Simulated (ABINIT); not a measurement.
# A GW run on TlBr (Pm-3m) in ABINIT, with inputs changed

Aim: change inputs of a GW run on TlBr (Pm-3m) and see what moves.

Main program and level: ABINIT 10.8.3; PBE and many-body steps on it, plane waves.

## 1. The starting structure

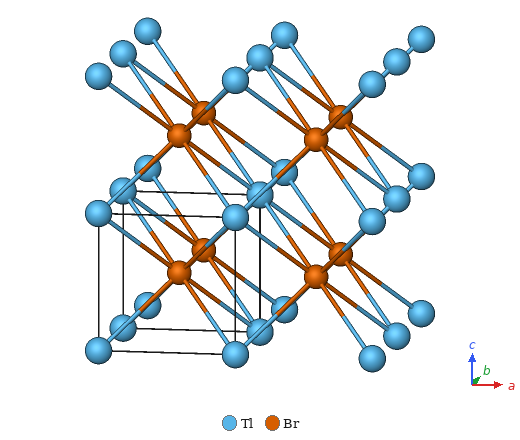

Start, viewed slightly off an axis; thallium blue, bromine orange. 2×2×2 cells are drawn. Some periodic images of atoms are drawn too.

The cell and positions come from the Crystallography Open Database and are kept as given unless a step says otherwise. Spin-orbit coupling is left out unless a step names it.

## 2. Screening, 4×4×4 mesh, 188 bands, screening to 190.5 eV

This step: ABINIT 10.8.3; RPA screening on PBE, plane waves, norm-conserving pseudopotentials.

The RPA dielectric matrix is built and inverted for each q.

Contents of run.abi:

```
acell 3*1.0 Angstrom
rprim 
  3.980000000000 0.000000000000 0.000000000000
  0.000000000000 3.980000000000 0.000000000000
  0.000000000000 0.000000000000 3.980000000000
ntypat 2
znucl 81 35
natom 2
typat 1 2
xred 
  0.000000000000 0.000000000000 0.000000000000
  0.500000000000 0.500000000000 0.500000000000
pp_dirpath "pseudos"
pseudos "Tl.upf, Br.upf"
ecut 34
ngkpt 4 4 4
nshiftk 1
shiftk 0 0 0
kptopt 1
chksymbreak 0
istwfk *1
occopt 1
irdwfk 1
optdriver 3
nband 188
ecuteps 7
inclvkb 2
awtr 1
symchi 1
indata_prefix "in"
outdata_prefix "out"
tmpdata_prefix "tmp"
```

Started as:

```console
$ OMP_NUM_THREADS=1 mpirun -n 4 abinit run.abi > log
```

Log:

```text
.Version 10.8.3 of ABINIT. v10.8.2 released Aug 2026.

 Symmetries : space group Pm -3 m (#221); Bravais cP (primitive cubic)
[... echo of the input left out ...]
== DATASET  1 ==================================================================
-   mpi_nproc: 4, omp_nthreads: 1 (-1 if OMP is not activated)

--- !DatasetInfo
iteration_state: {dtset: 1, }
dimensions: {natom: 2, nkpt: 10, mband: 188, nsppol: 1, nspinor: 1, nspden: 1, mpw: 4068, }
cutoff_energies: {ecut:  34.0, pawecutdg:  -1.0, }
electrons: {nelect:   3.80000000E+01, charge:   0.00000000E+00, occopt:   1.00000000E+00, tsmear:   1.00000000E-02, }

 SCREENING: Calculation of the susceptibility and dielectric matrices

 Based on a program developped by R.W. Godby, V. Olevano, G. Onida, and L. Reining.
 Incorporated in ABINIT by V. Olevano, G.-M. Rignanese, and M. Torrent.
.Using double precision arithmetic ; gwpc =  8

[... cell and pseudopotentials left out ...]
--------------------------------------------------------------------------------

 ==== K-mesh for the wavefunctions ====
 Number of points in the irreducible wedge :    10
[... list of points left out ...]
 Together with 48 symmetry operations and time-reversal symmetry
 yields    64 points in the full Brillouin Zone.

 ==== Q-mesh for the screening function ====
 Number of points in the irreducible wedge :    10
[... list of points left out ...]
 Together with 48 symmetry operations and time-reversal symmetry
 yields    64 points in the full Brillouin Zone.

 setmesh: FFT mesh size selected  =    30x   30x   30
          total number of points  =        27000

 vcoul_init : cutoff-mode = AUXILIARY_FUNCTION
 q-points for optical limit:   1
     1)      0.000010    0.000020    0.000030

- screening: taking advantage of time-reversal symmetry
- Maximum band index for partially occupied states nbvw = 19
- Remaining bands to be divided among processors   nbcw = 169
- Number of bands treated by each node ~42

 Number of electrons calculated from density =   38.0000; Expected =   38.0000
 average of density, n =  0.089318
 r_s =    1.3878
 omega_plasma =   28.8287 [eV]

 calculating chi0 at frequencies [eV] :
  1    0.000000E+00    0.000000E+00
  2    0.000000E+00    2.882866E+01

--------------------------------------------------------------------------------
  q-point number  1        q = ( 0.000000, 0.000000, 0.000000) [r.l.u.]
--------------------------------------------------------------------------------
[... chi0 elements left out ...]
 For q-point:  0.000010 0.000020 0.000030
  dielectric constant =   6.5233
  dielectric constant without local fields =   7.5478

  Average fulfillment of the sum rule on Im[epsilon] for q-point    1 :     78.44  [%]
[... wings left out ...]
  q-point number  2        q = ( 0.250000, 0.000000, 0.000000) [r.l.u.]
--------------------------------------------------------------------------------
[... chi0 elements left out ...]
  Average fulfillment of the sum rule on Im[epsilon] for q-point    2 :     90.28  [%]

 [... 8 further q-points ...]
```

Run time: 2.3 min. Hardware: 4 MPI ranks of Arm Neoverse V2, shared host; peak memory 1.6 GiB.

Numbers from this step:

```yaml
eps_infinity_with_local_fields_on_this_mesh_along_the_program_s_q_direction: 6.523
the_same_without_local_fields: 7.548
plasma_frequency: 28.83 eV
plane_waves_in_the_screening_matrix: 389
```

Local fields lower ε∞ by 14 %. On a Γ-centred mesh this coarse the value itself is usually too large, while a short band sum pulls it down.

## 3. Base

The self-energy is evaluated for the states that the input lists, and the levels follow from it, in one-shot runs by the linearised quasiparticle equation.

This step: G0W0 on PBE, plane waves, norm-conserving pseudopotentials.

Changes to run.abi since step 2:

```diff
@@ -23,8 +23,17 @@
 irdwfk 1
-optdriver 3
+optdriver 4
 nband 188
+gwcalctyp 0
+ecutsigx 34
+symsigma 1
+nkptgw 2
+kptgw 
+  0.5000000000 0.0000000000 0.0000000000
+  0.0000000000 0.0000000000 0.0000000000
+bdgw 
+  17 22
+  17 21
 ecuteps 7
-inclvkb 2
-awtr 1
-symchi 1
+irdscr 1
+ppmodel 1
 indata_prefix "in"
```

Log:

```text
.Version 10.8.3 of ABINIT. v10.8.2 released Aug 2026.

 Symmetries : space group Pm -3 m (#221); Bravais cP (primitive cubic)
[... echo of the input left out ...]
== DATASET  1 ==================================================================
-   mpi_nproc: 4, omp_nthreads: 1 (-1 if OMP is not activated)

--- !DatasetInfo
iteration_state: {dtset: 1, }
dimensions: {natom: 2, nkpt: 10, mband: 188, nsppol: 1, nspinor: 1, nspden: 1, mpw: 4068, }
cutoff_energies: {ecut:  34.0, pawecutdg:  -1.0, }
electrons: {nelect:   3.80000000E+01, charge:   0.00000000E+00, occopt:   1.00000000E+00, tsmear:   1.00000000E-02, }

 SIGMA: Calculation of the GW corrections

 Based on a program developped by R.W. Godby, V. Olevano, G. Onida, and L. Reining.
 Incorporated in ABINIT by V. Olevano, G.-M. Rignanese, and M. Torrent.
.Using double precision arithmetic ; gwpc =  8

[... cell and pseudopotentials left out ...]
--------------------------------------------------------------------------------

 ==== K-mesh for the wavefunctions ====
 Number of points in the irreducible wedge :    10
[... list of points left out ...]
 Together with 48 symmetry operations and time-reversal symmetry
 yields    64 points in the full Brillouin Zone.

 ==== Q-mesh for screening function ====
 Number of points in the irreducible wedge :    10
[... list of points left out ...]
 Together with 48 symmetry operations and time-reversal symmetry
 yields    64 points in the full Brillouin Zone.

 vcoul_init : cutoff-mode = AUXILIARY_FUNCTION
 q-points for optical limit:   1
     1)      0.000010    0.000020    0.000030
 setmesh: FFT mesh size selected  =    40x   40x   40
          total number of points  =        64000

 Number of electrons calculated from density =   38.0000; Expected =   38.0000
 average of density, n =  0.089318
 r_s =    1.3878
 omega_plasma =   28.8287 [eV]

 === KS Band Gaps ===
  >>>> For spin  1
   Minimum direct gap =   1.8625 [eV], located at k-point      :   0.5000  0.0000  0.0000
   Fundamental gap    =   1.8625 [eV], Top of valence bands at :   0.5000  0.0000  0.0000
                                       Bottom of conduction at :   0.5000  0.0000  0.0000
 SIGMA fundamental parameters:
 PLASMON POLE MODEL  1
 number of plane-waves for SigmaX                 3959
 number of plane-waves for SigmaC and W            389
 number of plane-waves for wavefunctions          3959
 number of bands                                   188
 number of independent spin polarizations            1
 number of spinorial components                      1
 number of k-points in IBZ                          10
 number of q-points in IBZ                          10
 number of symmetry operations                      48
 number of k-points in BZ                           64
 number of q-points in BZ                           64
 number of frequencies for dSigma/dE                 9
 frequency step for dSigma/dE [eV]                0.25
 number of omega for Sigma on real axis              0
 max omega for Sigma on real axis  [eV]           0.00
 zcut for avoiding poles [eV]                     0.10

 EPSILON^-1 parameters (SCR file):
 dimension of the eps^-1 matrix on file            389
 dimension of the eps^-1 matrix used               389
 number of plane-waves for wavefunctions          3959
 number of bands                                   188
 number of q-points in IBZ                          10
 number of frequencies                               2
 number of real frequencies                          1
 number of imag frequencies                          1

 matrix elements of self-energy operator (all in [eV])

 Perturbative Calculation

--- !SelfEnergy_ee
iteration_state: {dtset: 1, }
kpoint     : [   0.500,    0.000,    0.000, ]
spin       : 1
KS_gap     :    1.862
QP_gap     :    3.475
Delta_QP_KS:    1.613
data: !SigmaeeData |
     Band     E0 <VxcDFT>   SigX SigC(E0)      Z dSigC/dE  Sig(E)    E-E0       E
       17   3.024 -14.779 -19.802   2.664   0.795  -0.258 -16.655  -1.876   1.148
       18   3.024 -14.779 -19.802   2.664   0.795  -0.258 -16.655  -1.876   1.148
       19   3.826 -14.940 -18.381   1.531   0.807  -0.239 -16.482  -1.542   2.284
       20   5.688  -9.447  -6.169  -3.194   0.832  -0.202  -9.377   0.070   5.759
       21   9.598 -10.016  -5.523  -3.900   0.825  -0.212  -9.527   0.489  10.087
       22   9.598 -10.016  -5.523  -3.900   0.825  -0.212  -9.527   0.489  10.087

--- !SelfEnergy_ee
iteration_state: {dtset: 1, }
kpoint     : [   0.000,    0.000,    0.000, ]
spin       : 1
KS_gap     :    8.321
QP_gap     :   10.361
Delta_QP_KS:    2.040
data: !SigmaeeData |
     Band     E0 <VxcDFT>   SigX SigC(E0)      Z dSigC/dE  Sig(E)    E-E0       E
       17   2.525 -13.885 -18.874   2.682   0.794  -0.260 -15.715  -1.830   0.695
       18   2.525 -13.885 -18.874   2.682   0.794  -0.260 -15.715  -1.830   0.695
       19   2.525 -13.885 -18.874   2.682   0.794  -0.260 -15.715  -1.830   0.695
       20  10.846  -8.544  -4.214  -4.076   0.826  -0.210  -8.334   0.210  11.055
       21  10.846  -8.544  -4.214  -4.076   0.826  -0.210  -8.334   0.210  11.055

== END DATASET(S) ==============================================================
================================================================================

 -outvars: echo values of variables after computation  --------
           etotal      0.0000000000E+00
            nband         188
             nkpt          10
          spgroup         221
 [... the other variables as echoed above ...]

 Calculation completed.
```

The job ended after 46 s (4 MPI ranks; peak memory 1.7 GiB).

Numbers from this step:

- G0W0 gap on the points computed: 3.475 eV
- starting gap on the mesh: 1.862 eV
- k of the valence top: 0.5, 0, 0
- k of the conduction bottom: 0.5, 0, 0
- Z at the valence top: 0.807
- Z at the conduction bottom: 0.832
- least direct G0W0 gap on the computed points: 3.475 eV

The gap on the mesh goes from 1.86 eV to 3.48 eV, a correction of +1.61 eV.

## 4. Exchange cutoff

Changes to run.abi since step 3:

```diff
@@ -26,3 +26,3 @@
 gwcalctyp 0
-ecutsigx 34
+ecutsigx 68
 symsigma 1
```

Log:

```text
.Version 10.8.3 of ABINIT. v10.8.2 released Aug 2026.

 Symmetries : space group Pm -3 m (#221); Bravais cP (primitive cubic)
[... echo of the input left out ...]
== DATASET  1 ==================================================================
-   mpi_nproc: 4, omp_nthreads: 1 (-1 if OMP is not activated)

--- !DatasetInfo
iteration_state: {dtset: 1, }
dimensions: {natom: 2, nkpt: 10, mband: 188, nsppol: 1, nspinor: 1, nspden: 1, mpw: 4068, }
cutoff_energies: {ecut:  34.0, pawecutdg:  -1.0, }
electrons: {nelect:   3.80000000E+01, charge:   0.00000000E+00, occopt:   1.00000000E+00, tsmear:   1.00000000E-02, }

 SIGMA: Calculation of the GW corrections

 Based on a program developped by R.W. Godby, V. Olevano, G. Onida, and L. Reining.
 Incorporated in ABINIT by V. Olevano, G.-M. Rignanese, and M. Torrent.
.Using double precision arithmetic ; gwpc =  8

[... cell and pseudopotentials left out ...]
--------------------------------------------------------------------------------

 ==== K-mesh for the wavefunctions ====
 Number of points in the irreducible wedge :    10
[... list of points left out ...]
 Together with 48 symmetry operations and time-reversal symmetry
 yields    64 points in the full Brillouin Zone.

 ==== Q-mesh for screening function ====
 Number of points in the irreducible wedge :    10
[... list of points left out ...]
 Together with 48 symmetry operations and time-reversal symmetry
 yields    64 points in the full Brillouin Zone.

 vcoul_init : cutoff-mode = AUXILIARY_FUNCTION
 q-points for optical limit:   1
     1)      0.000010    0.000020    0.000030
 setmesh: FFT mesh size selected  =    48x   48x   48
          total number of points  =       110592

 Number of electrons calculated from density =   38.0000; Expected =   38.0000
[...]
number of omega for Sigma on real axis              0
 max omega for Sigma on real axis  [eV]           0.00
 zcut for avoiding poles [eV]                     0.10

 EPSILON^-1 parameters (SCR file):
 dimension of the eps^-1 matrix on file            389
 dimension of the eps^-1 matrix used               389
 number of plane-waves for wavefunctions          3959
 number of bands                                   188
 number of q-points in IBZ                          10
 number of frequencies                               2
 number of real frequencies                          1
 number of imag frequencies                          1

 matrix elements of self-energy operator (all in [eV])

 Perturbative Calculation

--- !SelfEnergy_ee
iteration_state: {dtset: 1, }
kpoint     : [   0.500,    0.000,    0.000, ]
spin       : 1
KS_gap     :    1.862
QP_gap     :    3.475
Delta_QP_KS:    1.612
data: !SigmaeeData |
     Band     E0 <VxcDFT>   SigX SigC(E0)      Z dSigC/dE  Sig(E)    E-E0       E
       17   3.024 -14.779 -19.803   2.664   0.795  -0.258 -16.655  -1.876   1.148
       18   3.024 -14.779 -19.803   2.664   0.795  -0.258 -16.655  -1.876   1.148
       19   3.826 -14.940 -18.382   1.531   0.807  -0.239 -16.483  -1.543   2.283
[...]
--- !SelfEnergy_ee
iteration_state: {dtset: 1, }
kpoint     : [   0.000,    0.000,    0.000, ]
spin       : 1
KS_gap     :    8.321
QP_gap     :   10.354
Delta_QP_KS:    2.033
data: !SigmaeeData |
     Band     E0 <VxcDFT>   SigX SigC(E0)      Z dSigC/dE  Sig(E)    E-E0       E
[...]
20  10.846  -8.544  -4.222  -4.076   0.826  -0.210  -8.341   0.203  11.049
       21  10.846  -8.544  -4.222  -4.076   0.826  -0.210  -8.341   0.203  11.049

== END DATASET(S) ==============================================================
================================================================================

 -outvars: echo values of variables after computation  --------
           etotal      0.0000000000E+00
            nband         188
             nkpt          10
          spgroup         221
 [... the other variables as echoed above ...]

 Calculation completed.
```

Wall time 47 s (4 MPI ranks); peak memory 1.8 GiB.

Numbers from this step:

```
G0W0 gap on the points computed              : 3.475 eV
starting gap on the mesh                     : 1.862 eV
k of the valence top                         : 0.5, 0, 0
k of the conduction bottom                   : 0.5, 0, 0
Z at the valence top                         : 0.807
Z at the conduction bottom                   : 0.832
least direct G0W0 gap on the computed points : 3.475 eV
```

## 5. Smaller part of the screening matrix

Changes to run.abi since step 4:

```diff
@@ -26,3 +26,3 @@
 gwcalctyp 0
-ecutsigx 68
+ecutsigx 34
 symsigma 1
@@ -35,3 +35,3 @@
   17 21
-ecuteps 7
+ecuteps 3.5
 irdscr 1
```

Log:

```text
.Version 10.8.3 of ABINIT. v10.8.2 released Aug 2026.

 Symmetries : space group Pm -3 m (#221); Bravais cP (primitive cubic)
[... echo of the input left out ...]
== DATASET  1 ==================================================================
-   mpi_nproc: 4, omp_nthreads: 1 (-1 if OMP is not activated)

--- !DatasetInfo
iteration_state: {dtset: 1, }
dimensions: {natom: 2, nkpt: 10, mband: 188, nsppol: 1, nspinor: 1, nspden: 1, mpw: 4068, }
cutoff_energies: {ecut:  34.0, pawecutdg:  -1.0, }
electrons: {nelect:   3.80000000E+01, charge:   0.00000000E+00, occopt:   1.00000000E+00, tsmear:   1.00000000E-02, }

 SIGMA: Calculation of the GW corrections

 Based on a program developped by R.W. Godby, V. Olevano, G. Onida, and L. Reining.
 Incorporated in ABINIT by V. Olevano, G.-M. Rignanese, and M. Torrent.
.Using double precision arithmetic ; gwpc =  8

[... cell and pseudopotentials left out ...]
--------------------------------------------------------------------------------

 ==== K-mesh for the wavefunctions ====
 Number of points in the irreducible wedge :    10
[... list of points left out ...]
 Together with 48 symmetry operations and time-reversal symmetry
 yields    64 points in the full Brillouin Zone.

 ==== Q-mesh for screening function ====
 Number of points in the irreducible wedge :    10
[... list of points left out ...]
 Together with 48 symmetry operations and time-reversal symmetry
 yields    64 points in the full Brillouin Zone.

 vcoul_init : cutoff-mode = AUXILIARY_FUNCTION
 q-points for optical limit:   1
     1)      0.000010    0.000020    0.000030
 setmesh: FFT mesh size selected  =    40x   40x   40
          total number of points  =        64000

 Number of electrons calculated from density =   38.0000; Expected =   38.0000
[...]
number of omega for Sigma on real axis              0
 max omega for Sigma on real axis  [eV]           0.00
 zcut for avoiding poles [eV]                     0.10

 EPSILON^-1 parameters (SCR file):
 dimension of the eps^-1 matrix on file            389
 dimension of the eps^-1 matrix used               147
 number of plane-waves for wavefunctions          3959
 number of bands                                   188
 number of q-points in IBZ                          10
 number of frequencies                               2
 number of real frequencies                          1
 number of imag frequencies                          1

 matrix elements of self-energy operator (all in [eV])

 Perturbative Calculation

--- !SelfEnergy_ee
iteration_state: {dtset: 1, }
kpoint     : [   0.500,    0.000,    0.000, ]
spin       : 1
KS_gap     :    1.862
QP_gap     :    3.394
Delta_QP_KS:    1.531
data: !SigmaeeData |
     Band     E0 <VxcDFT>   SigX SigC(E0)      Z dSigC/dE  Sig(E)    E-E0       E
       17   3.024 -14.779 -19.802   2.742   0.797  -0.254 -16.598  -1.819   1.204
       18   3.024 -14.779 -19.802   2.742   0.797  -0.254 -16.598  -1.819   1.204
       19   3.826 -14.940 -18.381   1.618   0.809  -0.236 -16.415  -1.475   2.351
[...]
--- !SelfEnergy_ee
iteration_state: {dtset: 1, }
kpoint     : [   0.000,    0.000,    0.000, ]
spin       : 1
KS_gap     :    8.321
QP_gap     :   10.296
Delta_QP_KS:    1.975
data: !SigmaeeData |
     Band     E0 <VxcDFT>   SigX SigC(E0)      Z dSigC/dE  Sig(E)    E-E0       E
[...]
20  10.846  -8.544  -4.214  -4.097   0.826  -0.210  -8.351   0.192  11.038
       21  10.846  -8.544  -4.214  -4.097   0.826  -0.210  -8.351   0.192  11.038

== END DATASET(S) ==============================================================
================================================================================

 -outvars: echo values of variables after computation  --------
           etotal      0.0000000000E+00
            nband         188
             nkpt          10
          spgroup         221
 [... the other variables as echoed above ...]

 Calculation completed.
```

The job ended after 10 s (4 MPI ranks; peak memory 1.1 GiB).

Numbers from this step:

```
G0W0 gap on the points computed              : 3.393 eV
starting gap on the mesh                     : 1.862 eV
k of the valence top                         : 0.5, 0, 0
k of the conduction bottom                   : 0.5, 0, 0
Z at the valence top                         : 0.809
Z at the conduction bottom                   : 0.832
least direct G0W0 gap on the computed points : 3.393 eV
```

(Part 1 of 2 ends here.)

[Paths, hosts, dates, memory and timing lines, banners, echoed tables and standing remarks are left out of the program output.]

[Logs are printed without paths, hosts, clocks, repeated set-up lines and the standing remarks that a program may print on its own settings, such as how far it seeks lower states.]

[Runs of the session that timed out or met a known fault of the program may be left out.]

[Hosts, paths, dates, database ids (printed as entryN), source tags and the programs' standing remarks are cut or masked in the printed files.]

[G0W0 gaps are taken among the corrected bands and points alone; a level outside them can change the order at an edge.]

[Where the unnamed code stands beside ABINIT at settings called matched, ABINIT's density can come from a denser mesh and the files from another edition; pairs whose starting gaps differed by over 0.03 eV were left out, so agreement reads better than it is.]
